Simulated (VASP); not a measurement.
# SnO (Romarchite) with LDA: from relaxation to properties, part 3 of 3

Aim: relax SnO (Romarchite), then compute properties on the relaxed cell. The start is a cell from a database of measured crystal structures.

VASP 6.6.1; LDA; plane waves and PAW (Sn_d, O).

So far. Step 4 (Density, ELF and potential (LDA)): In this run the pressure is 0.01 GPa, small enough to go on. Step 5 (Band structure (LDA)): There is no gap at this level. The relaxed cell has a = 3.772, c = 4.652 Å (conventional setting).

### 6. Total and projected DOS (LDA)

A density of states needs more k-points than a total energy; ISMEAR = -5 takes tetrahedra, and LORBIT projects the states on the PAW spheres. The mesh is finer than in the run before.

File INCAR:

```
SYSTEM = SnO
PREC = Accurate
ENCUT = 520
EDIFF = 1E-06
NELM = 100
ISMEAR = -5
SIGMA = 0.05
LREAL = .FALSE.
ALGO = Normal
GGA = CA
NBANDS = 34
LORBIT = 11
LWAVE = .FALSE.
LCHARG = .FALSE.
KPAR = 4
NEDOS = 2001
```

File POSCAR:

```
SnO
1.0
    3.7724746816      0.0000000000      0.0000000000
    0.0000000000      3.7724746816      0.0000000000
    0.0000000000      0.0000000000      4.6524693012
Sn O
2 2
Direct
    0.5000000000      0.0000000000      0.2465354124
    0.0000000000      0.5000000000      0.7534645876
    0.0000000000      0.0000000000      0.0000000000
    0.5000000000      0.5000000000      0.0000000000
```

File KPOINTS:

```
Automatic mesh
0
Gamma
8 8 6
0 0 0
```

The projector-augmented-wave data sets are Sn_d and O (LDA family, release 64).

On the command line:

```bash
$ mpirun -np 4 vasp_std
```

The program printed:

```text
[... set-up lines as in an earlier step ...]
 entering main loop
       N       E                     dE             d eps       ncg     rms          rms(c)
DAV:   1     0.410759821674E+03    0.41076E+03   -0.18651E+04  4552   0.184E+03
DAV:   2     0.348396802054E+02   -0.37592E+03   -0.35182E+03  4136   0.495E+02
DAV:   3    -0.266357049954E+02   -0.61475E+02   -0.60282E+02  4650   0.156E+02
DAV:   4    -0.292084587000E+02   -0.25728E+01   -0.25671E+01  4852   0.347E+01
DAV:   5    -0.292696614915E+02   -0.61203E-01   -0.61193E-01  5260   0.565E+00    0.114E+01
DAV:   6    -0.258445262892E+02    0.34251E+01   -0.12204E+01  6536   0.371E+01    0.499E+00
DAV:   7    -0.257849089783E+02    0.59617E-01   -0.17716E+00  4898   0.713E+00    0.241E+00
DAV:   8    -0.257414595369E+02    0.43449E-01   -0.26317E-01  4674   0.282E+00    0.722E-01
DAV:   9    -0.257313876680E+02    0.10072E-01   -0.25393E-02  6730   0.160E+00    0.207E-01
DAV:  10    -0.257317505957E+02   -0.36293E-03   -0.38835E-03  5838   0.510E-01    0.983E-02
DAV:  11    -0.257316152993E+02    0.13530E-03   -0.71299E-04  6420   0.241E-01    0.130E-02
DAV:  12    -0.257316264135E+02   -0.11114E-04   -0.11456E-04  4396   0.519E-02    0.131E-02
DAV:  13    -0.257316278164E+02   -0.14028E-05   -0.34565E-06  4802   0.129E-02    0.267E-03
DAV:  14    -0.257316266890E+02    0.11274E-05   -0.42022E-07  2302   0.776E-03    0.727E-04
DAV:  15    -0.257316261777E+02    0.51124E-06   -0.22057E-07  2234   0.304E-03
   1 F= -.25731626E+02 E0= -.25731626E+02  d E =0.000000E+00
 -----------------------------------------------------------------------------
|                                                                             |
|           W    W    AA    RRRRR   N    N  II  N    N   GGGG   !!!           |
|           W    W   A  A   R    R  NN   N  II  NN   N  G    G  !!!           |
|           W    W  A    A  R    R  N N  N  II  N N  N  G       !!!           |
|           W WW W  AAAAAA  RRRRR   N  N N  II  N  N N  G  GGG   !            |
|           WW  WW  A    A  R   R   N   NN  II  N   NN  G    G                |
|           W    W  A    A  R    R  N    N  II  N    N   GGGG   !!!           |
|                                                                             |
|     Tetrahedron method does not include variations of the Fermi             |
|     occupations, so forces and stress will be inaccurate. We suggest        |
|     using a different smearing scheme ISMEAR = 1 or 2 for metals in         |
|     relaxations.                                                            |
|                                                                             |
 -----------------------------------------------------------------------------
```

Run time: 34 s. Hardware: 4 MPI ranks of AMD EPYC 7R43, shared host; peak memory 0.76 GiB; 2.2 min of CPU time.

From OUTCAR (step 6):

```text
   k-points           NKPTS =     60   k-points in BZ     NKDIM =     60   number of bands    NBANDS=     34

   NELECT =      40.0000    total number of electrons

 E-fermi :   7.5576

 k-point     1 :       0.0000    0.0000    0.0000
  band No.  band energies     occupation
    ...
     16       1.0123      2.00000
     17       3.9485      2.00000
     18       4.2611      2.00000
     19       4.2611      2.00000
     20       7.5582      1.77499
     21       9.8459      0.00000
     22      12.0610      0.00000
     23      12.0610      0.00000
     24      12.2355      0.00000
     25      13.4242      0.00000
    ...

  Total       -0.0164812     -0.0164812     -0.0184223      0.0000000     -0.0000000      0.0000000
  in kB       -0.3988071     -0.3988071     -0.4457772      0.0000000     -0.0000000      0.0000000
  external PRESSURE =      -0.4144638 kB  Pullay stress =       0.0000000 kB

 POSITION                                       TOTAL-FORCE (eV/Angst)
 -----------------------------------------------------------------------------------
      1.88624      0.00000      1.14700         0.000000      0.000000      0.000863
      0.00000      1.88624      3.50547         0.000000      0.000000     -0.000863
      0.00000      0.00000      0.00000         0.000000     -0.000000      0.000000
      1.88624      1.88624      0.00000         0.000000      0.000000      0.000000
 -----------------------------------------------------------------------------------
    total drift:                                0.000000      0.000000     -0.000000

  FREE ENERGIE OF THE ION-ELECTRON SYSTEM (eV)
  ---------------------------------------------------
  free  energy   TOTEN  =       -25.7316261777 eV

  energy  without entropy=      -25.7316261777  energy(sigma->0) =      -25.73162618

[... 7 parts as in an earlier step ...]

[... 9 further parts left out ...]
```

With tetrahedra the forces and stress of a metal are not exact derivatives of the energy.

This step gave:

* SCF cycles: 15
* irreducible k-points: 60
* Fermi energy: 7.558 eV
* pressure: -0.04145 GPa
* DOS at the Fermi level: 0.1507 states/eV/cell

The density of states has structure finer than the step of the table below, so its rows give means over 1 eV, whole bins alone (the curve runs from -12.0 to 6.98 eV). Peaks (eV: height): total -6.2: 3.73, -5.5: 3.38, -2.9: 2.92, 6.4: 3.91; O p -6.2: 1.69, -5.5: 1.66, -3.3: 1.71, -2.9: 1.69; Sn p -6.2: 0.500, 2.6: 0.596, 5.1: 0.994, 6.4: 1.74; Sn s -9.0: 0.978, -6.2: 0.220, -2.3: 0.440, 3.3: 0.302; O s -7.0: 0.0679, 2.0: 0.0837, 5.1: 0.0593, 6.4: 0.0688.

States under -12.0 eV and over 7.0 eV are left out. The density of states by energy, zero at the Fermi level; means over each step; values in states/eV/cell:

```
energy (eV)    total      O p    Sn p     Sn s      O s
        -11        0        0       0        0        0
        -10  0.00917  0.00146  8.3e-5  0.00408   1.7e-5
         -9     1.71    0.449  0.0402    0.686   0.0190
         -8     1.29    0.352  0.0345    0.493   0.0460
         -7     1.17    0.387   0.126    0.217   0.0428
         -6     2.66     1.21   0.368    0.124   0.0314
         -5     1.90    0.994   0.215   0.0560   0.0247
         -4     2.15     1.24   0.202   0.0416   0.0180
         -3     2.53     1.40   0.224    0.163   0.0107
         -2     1.73    0.534   0.256    0.357  0.00608
         -1    0.639    0.182  0.0737    0.190  0.00654
          0    0.196   0.0517  0.0184   0.0620  0.00278
          1    0.348   0.0335  0.0953   0.0178   0.0148
          2     1.79    0.258   0.449    0.159   0.0723
          3     2.09    0.336   0.536    0.269   0.0415
          4     1.27    0.221   0.347    0.110   0.0255
          5     1.99    0.248   0.694   0.0989   0.0394
          6     1.68    0.225   0.704   0.0282   0.0264
```

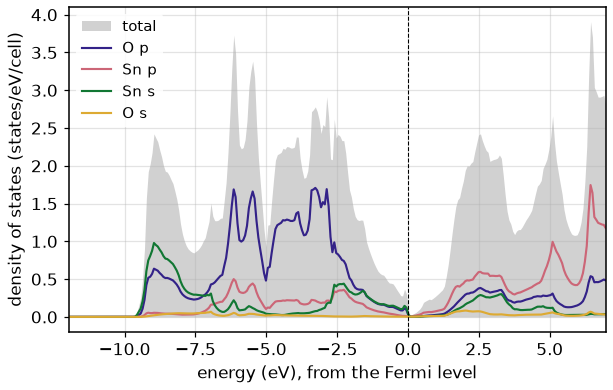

Density of states against energy.

The finer mesh and the other smearing move the Fermi level by -0.12 eV from the 5×5×4 run, one measure of the sampling error in the zero of the bands above. Of the states within 0.3 eV of the Fermi level, the largest shares in the PAW spheres are Sn s 35 %, O p 28 % and Sn p 7 %. The rest lies in smaller channels or between the spheres.

### 7. Independent-particle dielectric function (LDA)

LOPTICS sums transitions from filled to empty bands. NBANDS is raised for it.

File INCAR:

```
SYSTEM = SnO
PREC = Accurate
ENCUT = 520
EDIFF = 1E-06
NELM = 100
ISMEAR = 0
SIGMA = 0.05
LREAL = .FALSE.
ALGO = Normal
GGA = CA
NBANDS = 52
LORBIT = 11
LWAVE = .FALSE.
LCHARG = .FALSE.
KPAR = 4
LOPTICS = .TRUE.
NEDOS = 1500
CSHIFT = 0.1
```

POSCAR is that of step 6.

KPOINTS is that of step 6.

On the command line:

```bash
$ mpirun -np 4 vasp_std
```

The program printed:

```text
[... set-up lines as in an earlier step ...]
 entering main loop
       N       E                     dE             d eps       ncg     rms          rms(c)
DAV:   1     0.418859574819E+03    0.41886E+03   -0.15973E+04  8124   0.120E+03
DAV:   2     0.404525172416E+02   -0.37841E+03   -0.33778E+03  6264   0.390E+02
DAV:   3    -0.264327317834E+02   -0.66885E+02   -0.65430E+02  6960   0.111E+02
DAV:   4    -0.292197456522E+02   -0.27870E+01   -0.27818E+01  7400   0.242E+01
DAV:   5    -0.292705439075E+02   -0.50798E-01   -0.50789E-01  7948   0.335E+00    0.114E+01
DAV:   6    -0.258960925901E+02    0.33745E+01   -0.82882E+00  9852   0.243E+01    0.488E+00
DAV:   7    -0.257873116766E+02    0.10878E+00   -0.13415E+00  7628   0.474E+00    0.237E+00
DAV:   8    -0.257372978377E+02    0.50014E-01   -0.19714E-01  6988   0.177E+00    0.560E-01
DAV:   9    -0.257329785381E+02    0.43193E-02   -0.99120E-03  9256   0.662E-01    0.210E-01
DAV:  10    -0.257331599359E+02   -0.18140E-03   -0.17275E-03  8328   0.244E-01    0.617E-02
DAV:  11    -0.257330967177E+02    0.63218E-04   -0.23773E-04  9748   0.109E-01    0.118E-02
DAV:  12    -0.257330988592E+02   -0.21416E-05   -0.35143E-05  7620   0.255E-02    0.601E-03
DAV:  13    -0.257330988840E+02   -0.24749E-07   -0.21728E-06  7068   0.749E-03
   1 F= -.25733099E+02 E0= -.25732865E+02  d E =-.467999E-03
 optical routines
 imaginary and real dielectric function
 recalculating local potential from charge density
 direction            1
 direction            2
 direction            3
```

Elapsed: 46 s, on 4 MPI ranks; peak memory 1.6 GiB; 3 min of CPU time.

Parts of OUTCAR (step 7):

```text
   k-points           NKPTS =     60   k-points in BZ     NKDIM =     60   number of bands    NBANDS=     52

   NELECT =      40.0000    total number of electrons

 E-fermi :   7.5797

 k-point     1 :       0.0000    0.0000    0.0000
  band No.  band energies     occupation
    ...
     16       1.0071      2.00000
     17       3.9426      2.00000
     18       4.2550      2.00000
     19       4.2550      2.00000
     20       7.5546      1.52355
     21       9.8418      0.00000
     22      12.0615      0.00000
     23      12.0615      0.00000
     24      12.2326      0.00000
     25      13.4231      0.00000
    ...

  Total       -0.0712137     -0.0712137     -0.0046803      0.0000000     -0.0000000      0.0000000
  in kB       -1.7232102     -1.7232102     -0.1132519      0.0000000     -0.0000000      0.0000000
  external PRESSURE =      -1.1865574 kB  Pullay stress =       0.0000000 kB

 POSITION                                       TOTAL-FORCE (eV/Angst)
 -----------------------------------------------------------------------------------
      1.88624      0.00000      1.14700         0.000000     -0.000000      0.030209
      0.00000      1.88624      3.50547        -0.000000     -0.000000     -0.030209
      0.00000      0.00000      0.00000        -0.000000      0.000000      0.000000
      1.88624      1.88624      0.00000        -0.000000     -0.000000      0.000000
 -----------------------------------------------------------------------------------
    total drift:                                0.000000      0.000000     -0.000000

  FREE ENERGIE OF THE ION-ELECTRON SYSTEM (eV)
  ---------------------------------------------------
  free  energy   TOTEN  =       -25.7330988840 eV

  energy  without entropy=      -25.7326308852  energy(sigma->0) =      -25.73286488

 plasma frequency squared (from intraband transitions) (eV^2)
  --------------------------------------------------------------------------------------
       0.195       0.000       0.000
       0.000       0.195       0.000
       0.000       0.000       0.000

[... 8 parts as in an earlier step ...]

[... 8 further parts left out ...]
```

These are independent-particle spectra without excitons or local fields, and fine structure depends on the mesh and on CSHIFT. The intraband (Drude) part is not in this spectrum.

Numbers from this step:

| Quantity | Value |
| --- | --- |
| SCF cycles | 13 |
| bands | 52 |
| energy at zero smearing | -25.73 eV |
| Fermi energy | 7.580 eV |
| pressure | -0.1187 GPa |

The imaginary dielectric function has structure finer than the step of the table below, so its rows give means over 1 eV, whole bins alone (the curve runs from 0 to 25.0 eV). Peaks (eV: height): xx 3.1: 20.4, 4.0: 11.9; zz 3.9: 10.9, 4.9: 14.3, 6.8: 7.05.

The imaginary dielectric function by photon energy; means over each step:

```
photon energy (eV)     xx     zz
                 1  0.217  0.102
                 2   3.21   1.35
                 3   14.0   5.00
                 4   9.18   8.68
                 5   7.43   9.64
                 6   4.29   5.58
                 7   3.52   5.87
                 8   3.83   2.81
                 9   3.43   2.53
                10   2.64   2.07
                11   2.12   2.38
                12   1.34   1.99
                13   1.02   1.17
                14  0.889  0.755
                15   1.17  0.984
                16   1.53  0.793
                17  0.954  0.732
                18  0.797  0.538
                19  0.579  0.426
                20  0.529  0.473
                21  0.485  0.597
                22  0.377  0.487
                23  0.386  0.506
                24  0.410  0.534
```

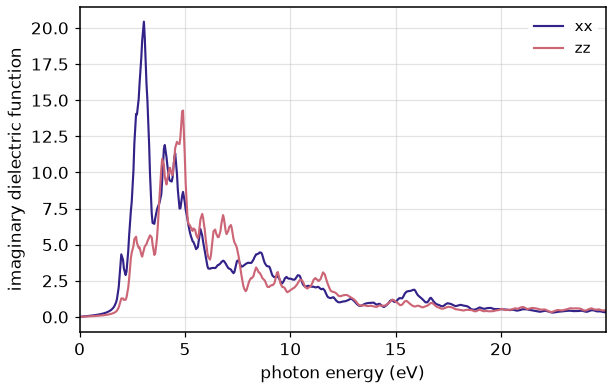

Imaginary dielectric function against photon energy.

The real dielectric function by photon energy:

```
photon energy (eV)      xx      zz
                 0    9.70    7.51
                 2    14.1    9.85
                 4    5.08    7.16
                 6   -1.46  -0.858
                 8   0.674  -0.198
                10  -0.303   0.217
                12  -0.553  -0.798
                14   0.178  0.0227
                16  -0.213   0.184
                18   0.124   0.264
                20   0.264   0.663
                22   0.442   0.550
                24   0.517   0.651
```

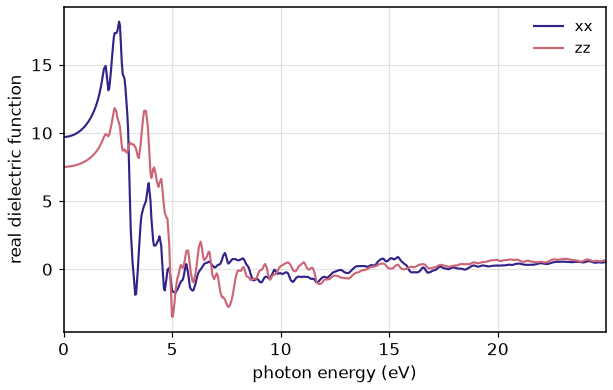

Real dielectric function, plotted against photon energy.

### 8. What came out

| Item | Value |
| --- | --- |
| relaxed volume | 16.55 Å³/atom |
| relaxed conventional cell a, b, c | 3.772, 3.772, 4.652 Å |
| space group after relaxing, within 0.02 Å | P4/nmm (No. 129) |
| band gap | none, a metal |
| DOS at the Fermi level | 0.151 states/eV/cell |

What this shows: With LDA, SnO (Romarchite) relaxes to 16.55 Å³/atom in space group P4/nmm (held by the symmetry of the run) and comes out as a metal. Against the listed cell the volume lies -5.2 % (a -0.7 %, c -3.9 %). Band structure (LDA): Of the bands kept, 2 cross the Fermi level on this path. Spin-orbit coupling is left out, and with elements this heavy it would split and shift bands near the Fermi level. No search among competing phases was made, and a listed structure need not be the one stable at ambient conditions. All values are for a static lattice at zero temperature.

[Lines on the potential files, build, host, timing and source positions are cut from VASP's logs without a mark.]

[Logs are printed without paths, hosts, clocks, repeated set-up lines and the standing remarks that a program may print on its own settings, such as how far it seeks lower states.]

[Hosts, paths, dates, database ids (printed as entryN), source tags and the programs' standing remarks are cut or masked in the printed files.]

[A measured line is paired with the nearest computed mode of its activity, which favours agreement.]

[In band tables of VASP the shares of atoms and orbitals are scaled to a sum of 1 inside the atoms' spheres.]
